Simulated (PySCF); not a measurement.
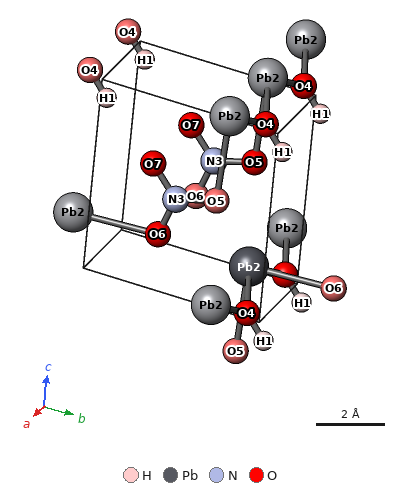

**Figure 1.** The structure (ball-and-stick view of the cell of the calculation, seen slightly off an axis; neighbours outside the cell are drawn fainter; atoms are numbered from 1 in the order of the input).

## Run report: PbHNO4, charges calculation

PbHNO4 (7 atoms in the cell), computed with Kohn-Sham DFT of a periodic cell in Gaussian orbitals, PBE0(a), DZVP-MOLOPT-HYB/GTH-HYB (UZH), no spin polarisation (PySCF 2.14.0).

The structure was built on a prototype by a generator; it need not be a known phase. It belongs to a series of runs on one base structure; here: exact exchange share = 0.75.

### The input
```python
import json
import numpy as np
from pyscf.pbc import gto, scf, dft, df
from pyscf.pbc.tools import pyscf_ase
import spglib
from ase import Atoms
from ase.io import read

conv = read('HPbNO4.cif')
a, x, z = spglib.find_primitive((conv.cell[:], conv.get_scaled_positions(), conv.numbers), symprec=1e-4)
atoms = Atoms(z, cell=a, scaled_positions=x, pbc=True)
cell = pyscf_ase.cell_from_ase(atoms)
cell.basis = {'H': 'DZVP-MOLOPT-HYB-GTH-q1', 'N': 'DZVP-MOLOPT-HYB-GTH-q5', 'O': 'DZVP-MOLOPT-HYB-GTH-q6', 'Pb': 'DZVP-MOLOPT-HYB-GTH-q4'}
cell.pseudo = {'H': 'GTH-HYB-q1', 'N': 'GTH-HYB-q5', 'O': 'GTH-HYB-q6', 'Pb': 'GTH-HYB-q4'}
cell.ke_cutoff = 310  # hartree
cell.exp_to_discard = 0.02
cell.precision = 1e-08
cell.max_memory = 5040  # MB
cell.verbose = 4
cell.build()

res = {}
kpts = cell.make_kpts([2, 1, 1])
mf = dft.KRKS(cell, kpts, xc='0.75*HF + 0.25*GGA_X_PBE, GGA_C_PBE', exxdiv='ewald')
mf = mf.density_fit()
mf.with_df._cderi = 'cderi.h5'  # three-centre integrals saved by an earlier run on this cell, basis and mesh
mf.conv_tol = 1e-07
mf.max_cycle = 60

mf.kernel()
res.update(converged=bool(mf.converged), e_tot=mf.e_tot, nelec=cell.nelectron, nao=cell.nao, mesh=list(map(int, cell.mesh)), a=cell.lattice_vectors().tolist(), coords=cell.atom_coords().tolist(),
           mo_energy=[np.real(x).tolist() for x in mf.mo_energy], mo_occ=[np.real(x).tolist() for x in mf.mo_occ])
res.update(kpts=cell.get_scaled_kpts(kpts).tolist())
res['parts'] = {k: float(np.real(v)) for k, v in mf.scf_summary.items() if np.isscalar(v)}
json.dump(res, open('results.json', 'w'))
if not mf.converged:
    raise SystemExit('SCF not converged')

print('levels (eV)')
for i, kp in enumerate(res['kpts'][:40]):
    print('k %7.4f %7.4f %7.4f  ' % tuple(kp), ' '.join('%.3f' % (x * 27.211386) for x in res['mo_energy'][i][:22]))

# Mulliken populations
dm, s = np.asarray(mf.make_rdm1()), np.asarray(mf.get_ovlp())
sites = cell.aoslice_by_atom()[:, 2:]
tot = np.einsum('kij,kji->i', dm, s).real / len(kpts)
res['mulliken'] = [cell.atom_charge(i) - tot[a0:a1].sum() for i, (a0, a1) in enumerate(sites)]
print('Mulliken charges', np.round(res['mulliken'], 5))
res['meta_lowdin'] = mf.mulliken_meta()[1].tolist()
res['done'] = True
json.dump(res, open('results.json', 'w'))
```

### File HPbNO4.cif
```
data_HPbNO4
_cell_length_a 4.27531475
_cell_length_b 5.60946363
_cell_length_c 5.66989639
_cell_angle_alpha 100.01586537
_cell_angle_beta 111.91611480
_cell_angle_gamma 111.81511104
_space_group_name_H-M_alt 'P1'
_space_group_name_Hall 'P 1'
_space_group_IT_number 1
loop_
_space_group_symop_operation_xyz
'x,y,z'
loop_
_atom_site_label
_atom_site_type_symbol
_atom_site_symmetry_multiplicity
_atom_site_Wyckoff_symbol
_atom_site_fract_x
_atom_site_fract_y
_atom_site_fract_z
_atom_site_occupancy
H1 H 1 a 0.9907300000 0.0333000000 0.9099400000 1
Pb1 Pb 1 a 0.5027400000 0.8198900000 0.1428700000 1
N1 N 1 a 0.0083800000 0.4740800000 0.5026500000 1
O1 O 1 a 0.9981600000 0.9274100000 0.0287700000 1
O2 O 1 a 0.1946700000 0.7343500000 0.6085200000 1
O3 O 1 a 0.8167300000 0.3588200000 0.2455600000 1
O4 O 1 a 0.0138100000 0.3312100000 0.6521700000 1
```

Launch command:
```bash
OMP_NUM_THREADS=4 python -u run.py > log
```

### Log
```
Discarded 0 diffused primitive functions, 0 contracted functions

PySCF version 2.14.0

[INPUT] verbose = 4
[INPUT] num. atoms = 7
[INPUT] num. electrons = 34
[INPUT] charge = 0
[INPUT] spin (= nelec alpha-beta = 2S) = 0
[INPUT] symmetry False subgroup None
[INPUT] Mole.unit = angstrom
[INPUT] Symbol           X                Y                Z      unit          X                Y                Z       unit  Magmom
[INPUT]  1 H      2.240577845281  -1.563910007220   4.459981131502 AA    4.234078488349  -2.955361597112   8.428142859266 Bohr   0.0
[INPUT]  2 Pb     0.137918589281   3.997010076585   0.700263208846 AA    0.260628361228   7.553254361873   1.323305679829 Bohr   0.0
[INPUT]  3 N     -2.016164293206   1.509195314679   2.463689381442 AA   -3.809998336286   2.851965813220   4.655698186924 Bohr   0.0
[INPUT]  4 O      2.273332162464   4.774796814303   0.141013316431 AA    4.295975177222   9.023058279479   0.266476547971 Bohr   0.0
[INPUT]  5 O     -1.986311929942   2.662483206616   2.982600740864 AA   -3.753585545547   5.031364071759   5.636298539157 Bohr   0.0
[INPUT]  6 O      2.224126218180   1.399805399715   1.203588112020 AA    4.202989418824   2.645248833148   2.274451898500 Bohr   0.0
[INPUT]  7 O     -2.011556399628   0.479687712033   3.196546909171 AA   -3.801290679413   0.906478401061   6.040598202659 Bohr   0.0

nuclear repulsion = -37.1808893625894
number of shells = 20
number of NR pGTOs = 281
number of NR cGTOs = 83
basis = {'H': 'DZVP-MOLOPT-HYB-GTH-q1', 'N': 'DZVP-MOLOPT-HYB-GTH-q5', 'O': 'DZVP-MOLOPT-HYB-GTH-q6', 'Pb': 'DZVP-MOLOPT-HYB-GTH-q4'}
ecp = {}
lattice vectors  a1 [8.079173974, 0.000000000, 0.000000000]
                 a2 [-3.939224662, 9.841236125, 0.000000000]
                 a3 [-3.999192652, -3.608012353, 9.262306151]
dimension = 3
low_dim_ft_type = None
Cell volume = 736.437
exp_to_discard = 0.02
rcut = 30.09256160124976 (nimgs = [5 4 4])
precision = 1e-08
pseudo = {'H': 'GTH-HYB-q1', 'N': 'GTH-HYB-q5', 'O': 'GTH-HYB-q6', 'Pb': 'GTH-HYB-q4'}
ke_cutoff = 310
    = [67 87 87] mesh (507123 PWs)

******** <class 'pyscf.pbc.dft.krks.KRKS'> ********
method = KRKS
initial guess = minao
damping factor = 0
level_shift factor = 0
DIIS = <class 'pyscf.scf.diis.CDIIS'>
diis_start_cycle = 1
diis_space = 8
diis_damp = 0
SCF conv_tol = 1e-07
SCF conv_tol_grad = None
SCF max_cycles = 60
direct_scf = True
direct_scf_tol = 1e-13

******** PBC SCF flags ********
N kpts = 2
Exchange divergence treatment (exxdiv) = ewald
    madelung (= occupied orbital energy shift) = 0.24599649390920067
    Total energy shift due to Ewald probe charge = -1/2 * Nelec*madelung = -4.18194039646
DF object = <pyscf.pbc.df.df.GDF object>
XC functionals = 0.75*HF + 0.25*GGA_X_PBE, GGA_C_PBE
small_rho_cutoff = 0
radial grids:
    Treutler-Ahlrichs [JCP 102, 346 (1995); DOI:10.1063/1.469408] (M4) radial grids

becke partition: Becke, JCP 88, 2547 (1988); DOI:10.1063/1.454033
pruning grids: <function nwchem_prune>
grids dens level: 3
symmetrized grids: False
atomic radii adjust function: <function treutler_atomic_radii_adjust>
Set gradient conv threshold to 0.000316228

******** <class 'pyscf.pbc.df.rsdf_builder._RSNucBuilder'> ********
mesh = [15 19 19] (5415 PWs)
ke_cutoff = 13.927295180103071
omega = 0.47081530353799544
exclude_d_aux = False
exclude_dd_block = True
j2c_eig_always = False
has_long_range = True
tot grids = 102430
cell vol = 736.437244  sum(weights) = 736.473665
nelec by numeric integration = 33.999467748238544
init E= -77.9790639232217
  HOMO = -0.062703268025  LUMO = 0.194899517695  gap/eV = 7.00973
nelec by numeric integration = 33.99977691949046
cycle= 1 E= -77.5300060706221  delta_E= 0.449  |g|= 2.19  |ddm|= 6.01
  HOMO = -0.000933432973746  LUMO = 0.122001918859  gap/eV = 3.34524
nelec by numeric integration = 33.999737596640266
cycle= 2 E= -77.4381800511476  delta_E= 0.0918  |g|= 2.53  |ddm|= 4.24
  HOMO = -0.111986352539  LUMO = 0.252962162499  gap/eV = 9.93075
nelec by numeric integration = 33.999781006138704
cycle= 3 E= -78.0167028298595  delta_E= -0.579  |g|= 0.0792  |ddm|=  2.4
  HOMO = -0.106955078362  LUMO = 0.264432927697  gap/eV = 10.10598
nelec by numeric integration = 33.99978508866275
cycle= 4 E= -78.0177251816511  delta_E= -0.00102  |g|= 0.0518  |ddm|= 0.163
  HOMO = -0.111507576917  LUMO = 0.26759504156  gap/eV = 10.31591
nelec by numeric integration = 33.999788000886916
cycle= 5 E= -78.0180215834924  delta_E= -0.000296  |g|= 0.014  |ddm|= 0.0588
  HOMO = -0.110229304114  LUMO = 0.268346367346  gap/eV = 10.30157
nelec by numeric integration = 33.999788681664064
cycle= 6 E= -78.0180552453543  delta_E= -3.37e-05  |g|= 0.00395  |ddm|= 0.0267
  HOMO = -0.110192138889  LUMO = 0.267811720813  gap/eV = 10.28601
nelec by numeric integration = 33.99978901962359
cycle= 7 E= -78.0180588955566  delta_E= -3.65e-06  |g|= 0.00138  |ddm|= 0.00955
  HOMO = -0.11020217254  LUMO = 0.267880269647  gap/eV = 10.28815
nelec by numeric integration = 33.999789168995704
cycle= 8 E= -78.0180593517308  delta_E= -4.56e-07  |g|= 0.000707  |ddm|= 0.00376
  HOMO = -0.110169251603  LUMO = 0.267931683323  gap/eV = 10.28865
nelec by numeric integration = 33.99978916158558
cycle= 9 E= -78.0180594483354  delta_E= -9.66e-08  |g|= 0.000191  |ddm|= 0.00145
  HOMO = -0.110172944444  LUMO = 0.26791965398  gap/eV = 10.28842
```

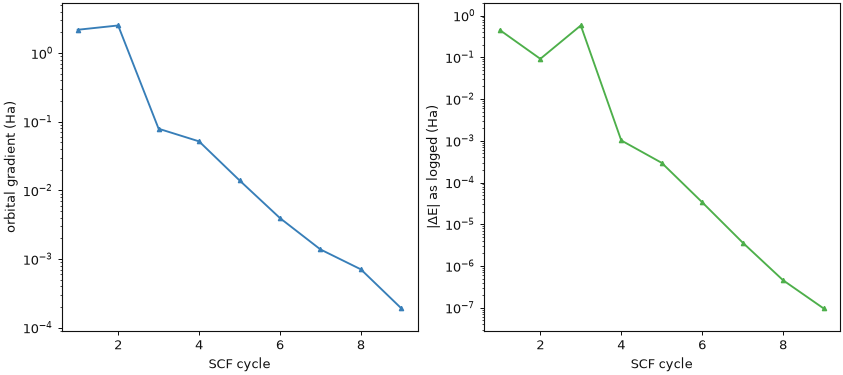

**Figure 2.** Convergence of the self-consistent field: orbital gradient and size of the energy change against the SCF cycle. The residual falls almost steadily, with no more than small rises.

```
nelec by numeric integration = 33.99978916956768
Extra cycle  E= -78.0180594648437  delta_E= -1.65e-08  |g|= 0.000131  |ddm|= 0.000694
converged SCF energy = -78.0180594648437
levels (eV)
k  0.0000  0.0000  0.0000   -35.949 -29.430 -29.398 -25.768 -16.669 -13.277 -13.191 -13.080 -10.290 -8.053 -7.765 -6.438 -6.172 -6.107 -6.095 -5.750 -4.799 7.542 8.202 8.758 11.377 11.839
k  0.5000  0.0000 -0.0000   -35.939 -29.447 -29.403 -25.703 -16.472 -13.260 -13.213 -13.194 -11.046 -9.523 -7.575 -6.685 -6.365 -6.306 -5.722 -4.995 -2.998 7.290 7.685 9.093 9.839 13.220
Mulliken charges [ 0.20716  1.60328  0.62963 -0.93706 -0.50097 -0.50384 -0.49821]
 ** Mulliken pop on meta-lowdin orthogonal AOs **
 ** Mulliken pop  **
pop of  0 H 1s            0.66567
pop of  0 H 2s            0.00327
pop of  0 H 2px           0.00387
pop of  0 H 2py           0.00281
pop of  0 H 2pz           0.00374
pop of  1 Pb 6s           1.79060
pop of  1 Pb 7s           0.12185
pop of  1 Pb 6px          0.31821
pop of  1 Pb 6py          0.28580
pop of  1 Pb 6pz          0.25078
pop of  1 Pb 7px          0.00204
pop of  1 Pb 7py          0.00230
pop of  1 Pb 7pz          0.00221
pop of  1 Pb 6dxy         0.00345
pop of  1 Pb 6dyz         0.00236
pop of  1 Pb 6dz^2        0.00330
pop of  1 Pb 6dxz         0.00361
pop of  1 Pb 6dx2-y2      0.00314
pop of  2 N 2s            1.05503
pop of  2 N 3s            0.01274
pop of  2 N 2px           1.01108
pop of  2 N 2py           0.99268
pop of  2 N 2pz           0.99284
pop of  2 N 3px           0.00102
pop of  2 N 3py           0.00744
pop of  2 N 3pz           0.00717
pop of  2 N 3dxy          0.00987
pop of  2 N 3dyz          0.01066
pop of  2 N 3dz^2         0.00931
pop of  2 N 3dxz          0.00994
pop of  2 N 3dx2-y2       0.00546
pop of  3 O 2s            1.72327
pop of  3 O 3s            0.00768
pop of  3 O 2px           1.71212
pop of  3 O 2py           1.61528
pop of  3 O 2pz           1.75879
pop of  3 O 3px           0.00847
pop of  3 O 3py           0.00582
pop of  3 O 3pz           0.00894
pop of  3 O 3dxy          0.00041
pop of  3 O 3dyz          0.00309
pop of  3 O 3dz^2         0.00061
pop of  3 O 3dxz          0.00025
pop of  3 O 3dx2-y2       0.00127
pop of  4 O 2s            1.79928
pop of  4 O 3s            0.00966
pop of  4 O 2px           1.64333
pop of  4 O 2py           1.30460
pop of  4 O 2pz           1.72662
pop of  4 O 3px           0.00583
pop of  4 O 3py           0.00587
pop of  4 O 3pz           0.00567
pop of  4 O 3dxy          0.00356
pop of  4 O 3dyz          0.00478
pop of  4 O 3dz^2         0.00146
pop of  4 O 3dxz          0.00073
pop of  4 O 3dx2-y2       0.00476
pop of  5 O 2s            1.79812
pop of  5 O 3s            0.00993
pop of  5 O 2px           1.64611
pop of  5 O 2py           1.84177
pop of  5 O 2pz           1.18747
pop of  5 O 3px           0.00574
pop of  5 O 3py           0.00565
pop of  5 O 3pz           0.00605
pop of  5 O 3dxy          0.00021
pop of  5 O 3dyz          0.00265
pop of  5 O 3dz^2         0.00798
pop of  5 O 3dxz          0.00408
pop of  5 O 3dx2-y2       0.00029
pop of  6 O 2s            1.79139
pop of  6 O 3s            0.00867
pop of  6 O 2px           1.63233
pop of  6 O 2py           1.42012
pop of  6 O 2pz           1.64251
pop of  6 O 3px           0.00443
pop of  6 O 3py           0.00598
pop of  6 O 3pz           0.00730
pop of  6 O 3dxy          0.00278
pop of  6 O 3dyz          0.00556
pop of  6 O 3dz^2         0.00178
pop of  6 O 3dxz          0.00143
pop of  6 O 3dx2-y2       0.00328
 ** Mulliken atomic charges  **
charge of    0H =      0.32063
charge of    1Pb =      1.21037
charge of    2N =      0.87476
charge of    3O =     -0.84600
charge of    4O =     -0.51615
charge of    5O =     -0.51604
charge of    6O =     -0.52758
```

### Key numbers

| quantity | value |
| --- | --- |
| outcome | converged |
| space group (tolerance 0.01 Å) | P1 (1) |
| electrons treated | 34 |
| free energy | −2122.9796 eV |
| total energy | −2122.9796 eV |
| Fermi energy | −2.998 eV |
| gap on the k-point mesh | 10.29 eV |
| hardware | 4 threads of Intel Xeon @ 2.50GHz (Skylake/Cascade Lake), 128 GiB of memory available, shared host |
| wall time | 61 s (CPU time 3.6 min) |
| peak memory | 1.7 GiB |

### Notes

Points of doubt noted for this run: coarse mesh; mesh coarse for exact exchange. Spin–orbit coupling is left out, which matters for Pb. The k-point mesh is coarse for a cell of this size, so the results may not be converged.
